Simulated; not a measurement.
# Infrared spectrum of SiO₂ from first principles

SiO₂ in the trigonal space group P3₂21, a = 5.022 Å and c = 5.510 Å. Zone-centre modes computed with PBE by linear response, at the computed lattice constants. Each line is drawn with a width of 10 cm⁻¹, chosen for the plot; the lines are those of transverse modes, and the longitudinal ones of polar modes lie higher.

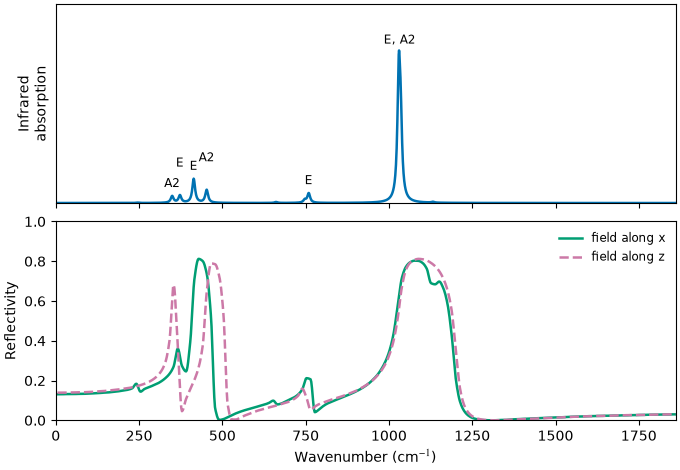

The primitive cell has nine atoms, so there are 24 optical modes at the zone centre; they fall on 16 frequencies. In the infrared spectrum the E mode at 1029.7 cm⁻¹ is the strongest. With the field along x more than 80 % of the light is reflected from about 425 to 440 cm⁻¹ and from about 1070 to 1090 cm⁻¹: reststrahlen bands. The reflectivity treats each mode as an oscillator whose damping is assumed to be 2 % of its frequency.

Run time: 48 s on 8 threads of Arm Neoverse V1, shared host (DFPT phonons, PBE, SiO2, 9 atoms, k-mesh 6×6×4, cutoff 420 eV).
